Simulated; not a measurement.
# Al6SiRu3 (slab): what the fields show

Input file:

```
crystal:
  lattice:
    - [4.408400759, 0.0, 0.0]
    - [-2.2042003795, 4.187377463, 0.0]
    - [0.0, 0.0, 21.7771310464]
  atoms:
    - { symbol: Al, position: [0.8399515956, 0.6799031913, 0.1836789241] }
    - { symbol: Al, position: [0.1600484044, 0.3200968087, 0.1836789241] }
    - { symbol: Ru, position: [0.5, 0.0, 0.1836789241] }
    - { symbol: Al, position: [0.3415792432, 0.6832293821, 0.2848992174] }
    - { symbol: Al, position: [0.6584207568, 0.3167706179, 0.2848992174] }
    - { symbol: Ru, position: [0.0, 0.0, 0.284654888] }
    - { symbol: Al, position: [0.8389338717, 0.677622849, 0.3892675775] }
    - { symbol: Al, position: [0.1610661283, 0.322377151, 0.3892675775] }
    - { symbol: Ru, position: [0.5, 0.0, 0.382775053] }
    - { symbol: Si, position: [1.0056005384, 1.3442895156, 0.504066905] }
basis:
  ecutwfc: 420
kpoints:
  mp_grid: { grid: [7, 7, 1] }
hamiltonian:
  xc: pbe
  pseudopotentials: { kind: paw, paw: { folder: soft_1 } }
  dispersion: d3bj
scf:
  occupations: { method: gaussian, width: 0.1 }
output:
  forces: true
  eigenvalues: true
  write_density: true
  write_potential: true
  elf: true
  volumetric_format: npy
efield:
  axis: 3
  dipole_correction: true
  ramp_width: 0.04
```

Command:

```sh
dft run input.yaml --threads 1 --pin off --max-ram 3072MiB --backend cpu --events-out ev --progress --plain --runs-dir out
```

A point of a scan over the structure, not its minimum; not relaxed (largest force 1.7 eV/Å); computed without spin polarisation; PAW files of the earlier set (soft_1).

Method: DFT PBE+D3(BJ), scalar-relativistic, plane waves, PAW.

The density is the valence pseudo-density of a PAW calculation; it isn't the true density close to the nuclei.

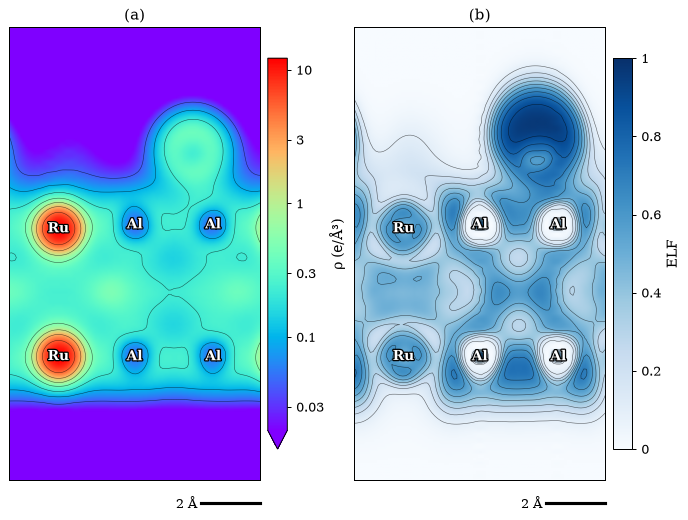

Figure 1. (a) valence pseudo-density; (b) electron localisation function on the (110) plane of the calculation cell, a cut from vacuum to vacuum.

Question: What do the fields say about this system?

Answer: The section cuts through Al and Ru sites.
Atoms just off the plane (Si, 0.4 Å away) can leave unmarked features too.

Al–Ru (2.58 Å): the density is about 0.38 e/Å³ at the midpoint; the ELF is about 0.40 at the midpoint.

The density dies away to nearly zero in the vacuum.
The ELF also peaks beside Si, away from the bonds: lone-pair regions.
The features right at Ru lie inside the PAW spheres, where the map follows smoothed inner orbitals and isn't to be read closely.

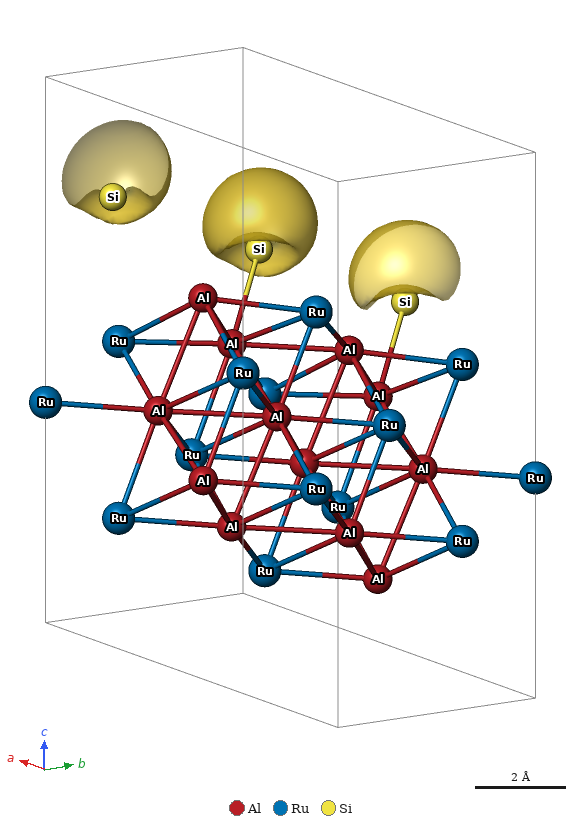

Figure 2. Isosurface of the electron localisation function at 0.8 (yellow), seen at an oblique angle. Only the valence region is drawn (cores and ρ < 0.01 e/Å³ removed). Sticks mark near contacts.

Question: What do the ELF domains correspond to?

Answer: At this value the surface marks out one lobe on Si, pointing away from the bonds (lone pairs), counted in one cell of 10 atoms. Counts are for one cell; the picture repeats the cell along the surface.


Al–Ru (2.51 Å): the ELF is about 0.45 at the midpoint. Al–Si (2.61 Å): the ELF peaks at about 0.75 in the valence shell of Si, 1.0 Å from its nucleus, and is about 0.70 at the midpoint.

Question: Does the calculation make it a metal, or give it a gap?

Answer: It is metallic or semimetallic at this level of theory: no gap opens.

Cost: the PBE+D3(BJ) single point behind this (10 atoms in its input) took 65 s on one thread of Intel Xeon 6975P-C (Granite Rapids), with a peak memory of 0.71 GiB. The host was shared with other jobs. The program was a development build.
